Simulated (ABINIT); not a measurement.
# Rh: phonon dispersion

Rhodium (Rh) in the cubic space group Fm3̄m; a = 3.833 Å. The plot shows phonons computed with PBE in ABINIT by linear response on a 4 × 4 × 4 mesh of wavevectors (a plane-wave cutoff of 1088 eV and 12 × 12 × 12 k-points), at the computed lattice constants. The density of states is smoothed a little.

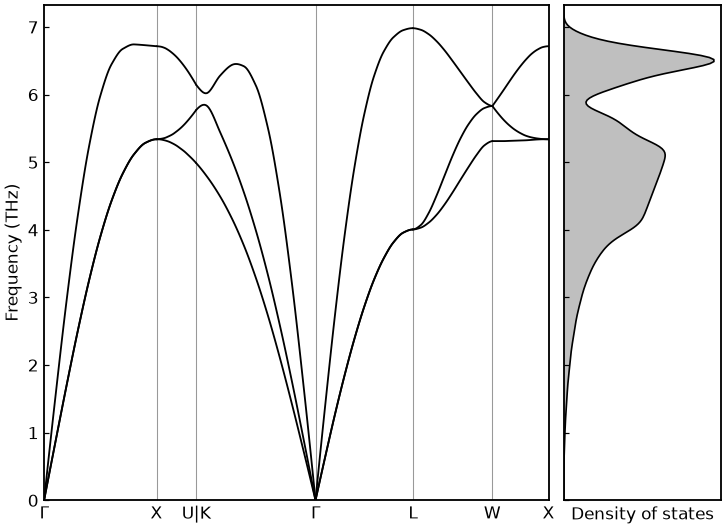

## Exercises

1. Which of the acoustic branches coincide along a line from Γ?
2. What do the slopes of the acoustic branches at Γ tell?
3. How many atoms does the primitive cell hold, judging by the number of branches?
4. What is the highest frequency on the path, in THz and in meV?

## Answers

1. Along Γ–X, for example, the two lowest branches coincide: they are the transverse acoustic pair, which reaches 5.34 THz at X.
2. The slopes of the acoustic branches next to Γ give speeds of sound towards X of 3.3 km/s for the two transverse waves and 5.8 km/s for the longitudinal one.
3. One: there are 3 branches, three for each atom.
4. 6.98 THz, which is 28.9 meV.

Measured cost of this study's runs, whether or not they are used above (ABINIT, PBE, Rh, 1 atom, k-mesh 12×12×12, cutoff 40 Ha), on shared hosts:

| run | q-mesh | hardware | wall time |
| --- | --- | --- | --- |
| single point | – | 8 MPI ranks of Arm Neoverse V1 | 7.7 s |
| phonons by linear response | 4×4×4 | 8 MPI ranks of Arm Neoverse V1 | 30 min |
| phonon dispersion | 4×4×4 | 1 thread of Arm Neoverse V1 | 0.54 s |

Each time is that of one step. Some steps read the files of earlier runs, which need not all be listed here.
